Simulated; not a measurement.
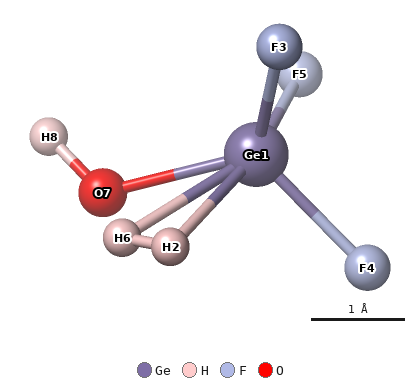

**Figure 1.** The input geometry (ball-and-stick view, seen at a tilt; atoms are numbered from 1 in the order of the input). Sticks mark near contacts. Bond lengths as drawn: F–Ge 1.69 to 1.72 Å, Ge–H 1.93 to 1.94 Å, Ge–O 1.80 Å, H–H 0.70 Å and H–O 0.96 Å.

**GeH₃OF₃: geometry relaxation (part 1 of 2)**

The run: geometry relaxation of GeH₃OF₃. Method and program: RKS PBE0-D4/def2-TZVP.

The geometry is a transition state displaced along its imaginary mode. The reaction was set up to form Ge1–O7 and H2–H6 and to break Ge1–H2 and H6–O7 (atoms counted from 1 in the order of the input); sticks are drawn by distance alone. Figures and captions count atoms from 1; the log counts them from 0 in places.

Input
```yaml
crystal:
  periodic: [false, false, false]
  atoms:
    - {symbol: Ge, position_ang: [-0.398135, 0.406654, -0.099532]}
    - {symbol: H, position_ang: [-0.358345, -1.523705, -0.174825]}
    - {symbol: F, position_ang: [-0.615896, 0.320054, -1.807048]}
    - {symbol: F, position_ang: [-1.910534, 0.237817, 0.712030]}
    - {symbol: F, position_ang: [-0.072042, 2.055065, 0.106906]}
    - {symbol: H, position_ang: [0.283642, -1.399791, 0.077275]}
    - {symbol: O, position_ang: [1.098936, -0.235820, 0.658403]}
    - {symbol: H, position_ang: [1.972374, 0.139826, 0.526691]}
basis:
  gaussian: {orbitals: def2-TZVP}
hamiltonian: {xc: pbe0, dispersion: d4}
relax: {f_tol: 0.005, max_steps: 200}
```

Machine: 8 threads of Arm Neoverse V1, 23 GiB of memory available, shared host.

Command:
```bash
dft run in.yaml --threads 8 --pin off --events-out ev --progress --plain --max-ram 19148MiB
```

Output
```
Functional definition: PBE0
  name "PBE0"
  cite "Adamo & Barone, J. Chem. Phys. 110, 6158 (1999) doi:10.1063/1.478522"
  cite "Perdew, Burke & Ernzerhof, Phys. Rev. Lett. 77, 3865 (1996) doi:10.1103/PhysRevLett.77.3865"
  parent pbe
  parameter a = 0.25
  parameter kappa = 0.804
  parameter beta = 0.06672455060314922
  exchange = (1 - a)*pbe_x(kappa = kappa, mu = beta*pi^2/3) + a*exact_x
  correlation = pbe_c(beta = beta)
1152 factors; their error is unknown
mean field evaluation 1: about -66746.1846 eV, gradient 7.5e1 eV
mean field evaluation 2: about -66733.2916 eV, gradient 1.2e2 eV
mean field evaluation 4: about -66753.8424 eV, gradient 5.6e0 eV
mean field evaluation 8: about -66753.8880 eV, gradient 5.0e-2 eV
mean field evaluation 16: about -66754.1880 eV, gradient 1.5e-4 eV
mean field -66754.18801000 eV, -2453.1711617539 hartree, gradient 5.6e-5 eV, S^2 0.000000; 0 other end points of the search recorded, 0 dependent functions left out
the calculation of the forces begins
reference -66754.18803008 eV, -2453.1711624916 hartree; 35, 35 occupied and 155, 155 virtual orbitals, 1152 factors
relax step   1: F+E_penalty+E_count = -66754.29921437 eV  Δ(F+E_penalty+E_count) = +0.000e0 eV  max|allowed force component| = 3.528e0 eV/Å  Δτ_max = 0.0000 Å  (28 SCF iters, accepted)
these checks for a lower state are left out or cut short: starts, cluster_reference, orbital_swaps, neighbouring_geometries, increment
1152 factors; their error is unknown
mean field -66754.84722555 eV, -2453.1953874783 hartree, gradient 2.1e-5 eV, S^2 0.000000; 0 other end points of the search recorded, 0 dependent functions left out
[... from here on the field's lines of each further geometry are left out, up to the last ...]
relax step   2: F+E_penalty+E_count = -66754.96163942 eV  Δ(F+E_penalty+E_count) = -6.624e-1 eV  max|allowed force component| = 9.836e-1 eV/Å  Δτ_max = 0.1965 Å  (31 SCF iters, accepted)
relax step   3: F+E_penalty+E_count = -66755.32893215 eV  Δ(F+E_penalty+E_count) = -3.673e-1 eV  max|allowed force component| = 9.537e-1 eV/Å  Δτ_max = 0.1949 Å  (29 SCF iters, accepted)
relax step   4: F+E_penalty+E_count = -66755.51442175 eV  Δ(F+E_penalty+E_count) = -1.855e-1 eV  max|allowed force component| = 3.114e-1 eV/Å  Δτ_max = 0.1949 Å  (30 SCF iters, accepted)
relax step   5: F+E_penalty+E_count = -66755.58500172 eV  Δ(F+E_penalty+E_count) = -7.058e-2 eV  max|allowed force component| = 1.035e-1 eV/Å  Δτ_max = 0.1948 Å  (31 SCF iters, accepted)
relax step   6: F+E_penalty+E_count = -66755.61277870 eV  Δ(F+E_penalty+E_count) = -2.778e-2 eV  max|allowed force component| = 2.522e-1 eV/Å  Δτ_max = 0.2000 Å  (30 SCF iters, accepted)
relax step   7: F+E_penalty+E_count = -66755.61789928 eV  Δ(F+E_penalty+E_count) = -5.121e-3 eV  max|allowed force component| = 4.361e-1 eV/Å  Δτ_max = 0.1453 Å  (30 SCF iters, accepted)
relax step   8: F+E_penalty+E_count = -66755.62459564 eV  Δ(F+E_penalty+E_count) = -6.696e-3 eV  max|allowed force component| = 1.101e-1 eV/Å  Δτ_max = 0.0293 Å  (31 SCF iters, accepted)
relax step   9: F+E_penalty+E_count = -66755.62585312 eV  Δ(F+E_penalty+E_count) = -1.257e-3 eV  max|allowed force component| = 6.302e-2 eV/Å  Δτ_max = 0.0736 Å  (31 SCF iters, accepted)
relax step  10: F+E_penalty+E_count = -66755.62599872 eV  Δ(F+E_penalty+E_count) = -1.456e-4 eV  max|allowed force component| = 2.022e-2 eV/Å  Δτ_max = 0.0224 Å  (31 SCF iters, accepted)
relax step  11: F+E_penalty+E_count = -66755.62604110 eV  Δ(F+E_penalty+E_count) = -4.238e-5 eV  max|allowed force component| = 4.885e-2 eV/Å  Δτ_max = 0.0162 Å  (31 SCF iters, accepted)
relax step  12: F+E_penalty+E_count = -66755.62608378 eV  Δ(F+E_penalty+E_count) = -4.268e-5 eV  max|allowed force component| = 2.837e-2 eV/Å  Δτ_max = 0.0042 Å  (24 SCF iters, accepted)
relax step  13: F+E_penalty+E_count = -66755.62614311 eV  Δ(F+E_penalty+E_count) = -5.933e-5 eV  max|allowed force component| = 1.579e-3 eV/Å  Δτ_max = 0.0142 Å  (31 SCF iters, accepted)
relax step  14: F+E_penalty+E_count = -66755.62615808 eV  Δ(F+E_penalty+E_count) = -1.497e-5 eV  max|allowed force component| = 5.086e-2 eV/Å  Δτ_max = 0.0328 Å  (31 SCF iters, accepted)
relax step  15: F+E_penalty+E_count = -66755.62619747 eV  Δ(F+E_penalty+E_count) = -3.939e-5 eV  max|allowed force component| = 1.898e-2 eV/Å  Δτ_max = 0.0062 Å  (32 SCF iters, accepted)
relax step  16: F+E_penalty+E_count = -66755.62621915 eV  Δ(F+E_penalty+E_count) = -2.168e-5 eV  max|allowed force component| = 2.631e-3 eV/Å  Δτ_max = 0.0081 Å  (32 SCF iters, accepted)
relax step  17: F+E_penalty+E_count = -66755.62623552 eV  Δ(F+E_penalty+E_count) = -1.638e-5 eV  max|allowed force component| = 1.051e-2 eV/Å  Δτ_max = 0.0139 Å  (31 SCF iters, accepted)
relax step  18: F+E_penalty+E_count = -66755.62619733 eV  Δ(F+E_penalty+E_count) = +3.819e-5 eV  max|allowed force component| = 5.757e-2 eV/Å  Δτ_max = 0.0272 Å  (31 SCF iters, rejected (line search))
relax step  19: F+E_penalty+E_count = -66755.62507242 eV  Δ(F+E_penalty+E_count) = +1.163e-3 eV  max|allowed force component| = 2.584e-1 eV/Å  Δτ_max = 0.0134 Å  (31 SCF iters, rejected (line search))
relax step  20: F+E_penalty+E_count = -66755.62624179 eV  Δ(F+E_penalty+E_count) = -6.263e-6 eV  max|allowed force component| = 4.474e-4 eV/Å  Δτ_max = 0.0046 Å  (33 SCF iters, accepted)
relax step  21: F+E_penalty+E_count = -66755.62624691 eV  Δ(F+E_penalty+E_count) = -5.126e-6 eV  max|allowed force component| = 1.306e-2 eV/Å  Δτ_max = 0.0141 Å  (32 SCF iters, accepted)
relax step  22: F+E_penalty+E_count = -66755.62624926 eV  Δ(F+E_penalty+E_count) = -2.350e-6 eV  max|allowed force component| = 5.886e-3 eV/Å  Δτ_max = 0.0006 Å  (23 SCF iters, accepted)
the calculation of the forces begins
reference -66755.51597989 eV, -2453.2199637469 hartree; 35, 35 occupied and 155, 155 virtual orbitals, 1152 factors
relax step  23: F+E_penalty+E_count = -66755.62625059 eV  Δ(F+E_penalty+E_count) = -1.329e-6 eV  max|allowed force component| = 1.872e-3 eV/Å  Δτ_max = 0.0028 Å  (33 SCF iters, accepted)
```

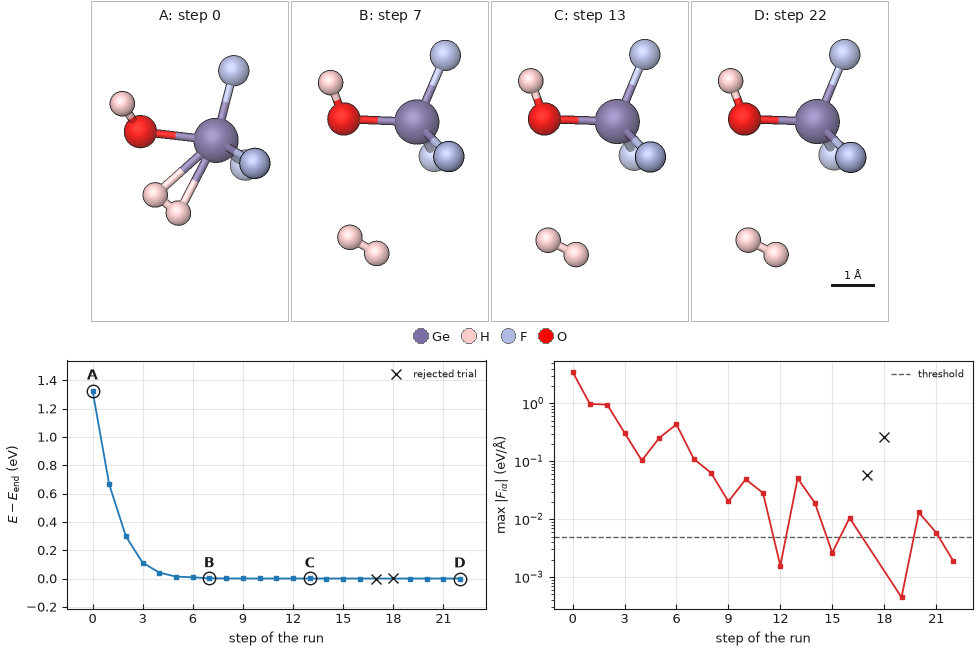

**Figure 2.** Frames of the relaxation (ball-and-stick view, seen at a tilt) above the curves, on which the letters mark them (the first geometry is step 0 here and step 1 in the log).

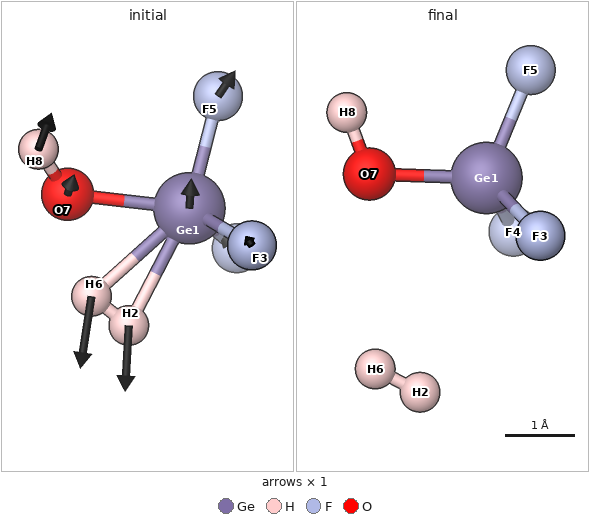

**Figure 3.** Before (left) and after (right) the relaxation, at one scale (ball-and-stick view, seen at a tilt). The black arrows give the displacements, at true length. H6 moves most after the best rigid fit: 1.08 Å. By element the largest moves are H 1.08 Å, F 0.46 Å, Ge 0.45 Å, O 0.36 Å. Among the contacts that change: Ge1–H2 1.932 → 3.280 Å, Ge1–H6 1.939 → 3.236 Å, Ge1–O7 1.797 → 1.730 Å, H2–H6 0.701 → 0.747 Å. Among the angles that change: F5–Ge1–O7 97.8° → 110.4°, Ge1–O7–H8 124.1° → 112.6°, F3–Ge1–O7 120.3° → 111.8°. After 22 geometry steps the energy has fallen by 1.327 eV. The largest force component goes from 3.5 to 0.0019 eV/Å. The line search rejected the trial steps at points 17, 18 (counted from 0) and went back. (Atoms are counted from 1 in the order of the input.)

```
1152 factors; their error is unknown
mean field -66755.51595698 eV, -2453.2199629050 hartree, gradient 4.3e-5 eV, S^2 0.000000; 1 other end points of the search recorded, 0 dependent functions left out
the calculation of the forces begins
reference -66755.51597989 eV, -2453.2199637469 hartree; 35, 35 occupied and 155, 155 virtual orbitals, 1152 factors
Total energy: -66755.62627350 eV, -2453.2240169625 hartree
Atom 0 at    -0.199729     0.815308    -0.062922 Å, force     0.000319    -0.000350     0.000010 eV/Å
Atom 1 at    -0.751066    -2.404422    -0.364527 Å, force     0.000323     0.000016     0.000042 eV/Å
Atom 2 at    -0.511719     0.412978    -1.682928 Å, force     0.000176    -0.000180     0.000134 eV/Å
Atom 3 at    -1.565811     0.347952     0.830632 Å, force    -0.000080     0.000142     0.000089 eV/Å
Atom 4 at    -0.055735     2.512539     0.039686 Å, force    -0.000221    -0.000007     0.000086 eV/Å
Atom 5 at    -0.058005    -2.417911    -0.086164 Å, force    -0.000304    -0.000019    -0.000047 eV/Å
Atom 6 at     1.237179     0.050441     0.522263 Å, force     0.000201     0.001872    -0.000194 eV/Å
Atom 7 at     1.904888     0.683215     0.803862 Å, force    -0.000414    -0.001475    -0.000120 eV/Å
Dipole moment:     0.411879     0.075174     0.170182 e Å
```

Trajectory as extended XYZ (Å, eV, eV/Å), 23 frames, from step=1 to step=23
```
8
Properties=species:S:1:pos:R:3:forces:R:3 step=1 energy=-66754.29921
Ge   -0.3981    0.4067   -0.0995    0.3901   0.7199   0.1307
H    -0.3583   -1.5237   -0.1748   -3.5279  -1.5135  -1.4406
F    -0.6159    0.3201   -1.8070    0.0967  -0.3251   0.6007
F    -1.9105    0.2378    0.7120    0.7709  -0.3393  -0.3302
F    -0.0720    2.0551    0.1069   -0.0248   0.8776   0.0005
H     0.2836   -1.3998    0.0773    2.0838  -0.5241   0.7712
O     1.0989   -0.2358    0.6584    0.3647   0.4559   0.2311
H     1.9724    0.1398    0.5267   -0.1534   0.6487   0.0365
8
Properties=species:S:1:pos:R:3:forces:R:3 step=2 energy=-66754.96164
Ge   -0.3356    0.4668   -0.0838    0.4168   0.4739   0.2030
H    -0.5091   -1.6383   -0.2275    0.0380  -0.3534   0.0089
F    -0.5687    0.2812   -1.7746    0.1170  -0.0747   0.4110
F    -1.8220    0.1750    0.7240    0.5549  -0.0483  -0.1870
F    -0.0850    2.1445    0.0967   -0.0714   0.2837  -0.0503
H     0.1955   -1.4741    0.0510   -0.6835  -0.9836  -0.3241
O     1.1392   -0.2039    0.6541   -0.0120   0.3547  -0.0547
H     1.9858    0.2488    0.5599   -0.3597   0.3478  -0.0068
8
Properties=species:S:1:pos:R:3:forces:R:3 step=3 energy=-66755.32893
Ge   -0.2859    0.5460   -0.0694    0.0946   0.3952   0.0876
H    -0.5848   -1.7929   -0.2563    0.6361  -0.0832   0.2452
F    -0.5291    0.2933   -1.7425    0.0993  -0.0209   0.2369
F    -1.7451    0.1781    0.7372    0.3363   0.0034  -0.0830
F    -0.0884    2.2394    0.0884   -0.0266  -0.0212  -0.0467
H     0.1279   -1.6550    0.0248   -0.9537  -0.6502  -0.4099
O     1.1482   -0.1674    0.6367    0.1441   0.2729  -0.0441
H     1.9572    0.3586    0.5810   -0.3301   0.1040   0.0139
8
Properties=species:S:1:pos:R:3:forces:R:3 step=4 energy=-66755.51442
Ge   -0.2492    0.6155   -0.0537   -0.1873   0.3114  -0.0640
H    -0.6399   -1.9279   -0.2863    0.0574  -0.1131   0.0194
F    -0.4930    0.2979   -1.7097    0.0633   0.0211   0.0624
F    -1.6813    0.1896    0.7563    0.1144   0.0148   0.0199
F    -0.0886    2.3136    0.0757    0.0015  -0.0447  -0.0276
H     0.0543   -1.8310   -0.0154   -0.1727  -0.2849  -0.0839
O     1.1616   -0.1157    0.6339    0.2338   0.0977   0.0299
H     1.9361    0.4580    0.5991   -0.1103  -0.0024   0.0439
8
Properties=species:S:1:pos:R:3:forces:R:3 step=5 energy=-66755.58500
Ge   -0.2426    0.6855   -0.0501   -0.0061   0.0931  -0.0037
H    -0.6576   -2.0639   -0.2995   -0.1035  -0.0847  -0.0424
F    -0.4859    0.3447   -1.6996    0.0324   0.0011   0.0377
F    -1.6611    0.2404    0.7685    0.0582  -0.0106   0.0164
F    -0.0793    2.3809    0.0705    0.0010   0.0041  -0.0129
H     0.0372   -2.0243   -0.0328    0.0381  -0.0968   0.0100
O     1.1615   -0.0729    0.6295   -0.0137   0.0907  -0.0428
H     1.9278    0.5097    0.6134   -0.0064   0.0032   0.0376
```

Timing: the PBE0-D4/def2-TZVP run behind this (8 atoms in its input) took 35 s of wall time on 8 threads of Arm Neoverse V1. The machine was shared with other jobs. The program was a development build.
